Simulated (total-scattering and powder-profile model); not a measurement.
# Reading crystallite size from peak widths: EuFe₂As₂

EuFe₂As₂, tetragonal, space group I4/mmm (No. 139), with a = 3.906 Å and c = 12.125 Å. The lines were simulated for Cu Kα₁ and Kα₂ radiation with everything equal but the crystallites: large ones, ones of 30 nm and 5 nm, and ones with a microstrain of 0.4 %. The left panel shows the shape that the simulation gives one line, without its neighbours; the right one shows the widths of all lines. All widths are those of the Kα₁ line alone; the Kα₂ line beside it widens the peak that is measured.

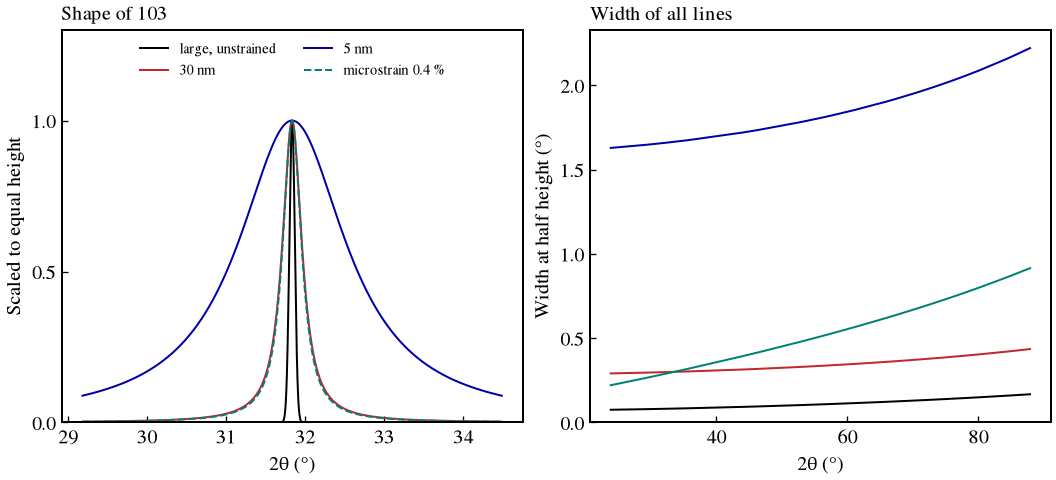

(103) at 31.8° is 0.081° wide for large, unstrained crystallites, which is the instrument's share, and 1.657° for crystallites of 5 nm. Scherrer's formula D = 0.9λ/(β cos θ), with the difference of 1.576° as β, gives 5.2 nm, close to the 5 nm put in. Microstrain, a spread of the lattice constants, broadens lines by 4ε tan θ and so acts most at high angles (0.221° to 0.915° wide over this range at 0.4 %), while the size broadens them by 1/cos θ, nearly evenly at low angles. That difference tells the two apart.
